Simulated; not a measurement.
# Infrared lines of TlCl

TlCl in the cubic space group Pm3̄m, a = 3.900 Å. The modes were computed with PBE by linear response, at the computed lattice constants. Each line is drawn with a width of 4 cm⁻¹, chosen for the plot; the lines are those of transverse modes, and the longitudinal ones of polar modes lie higher.

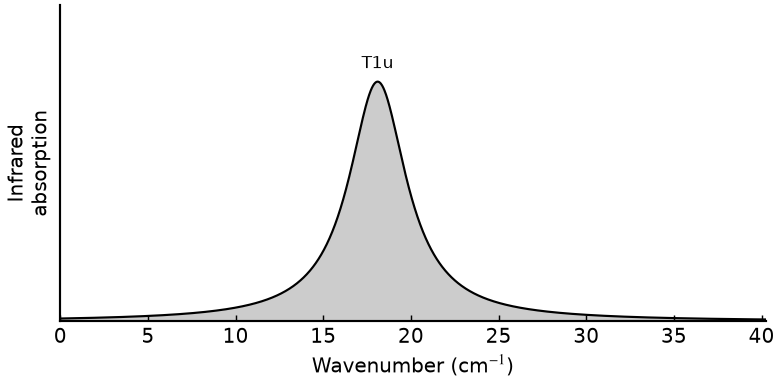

With two atoms in the primitive cell there are 3 optical modes. The two transverse ones lie at 18.1 cm⁻¹; the longitudinal one is lifted by its electric field. So soft a polar mode, at 18 cm⁻¹, depends strongly on volume and functional: the crystal is close to becoming ferroelectric.

The lowest polar modes of TlCl at the zone centre depend strongly on volume, functional and k-points, so their values here are no measure of the real ones.

Run time: 7.5 s on 4 threads of Arm Neoverse V1, shared host (DFPT phonons, PBE, TlCl, 2 atoms, k-mesh 6×6×6, cutoff 420 eV).
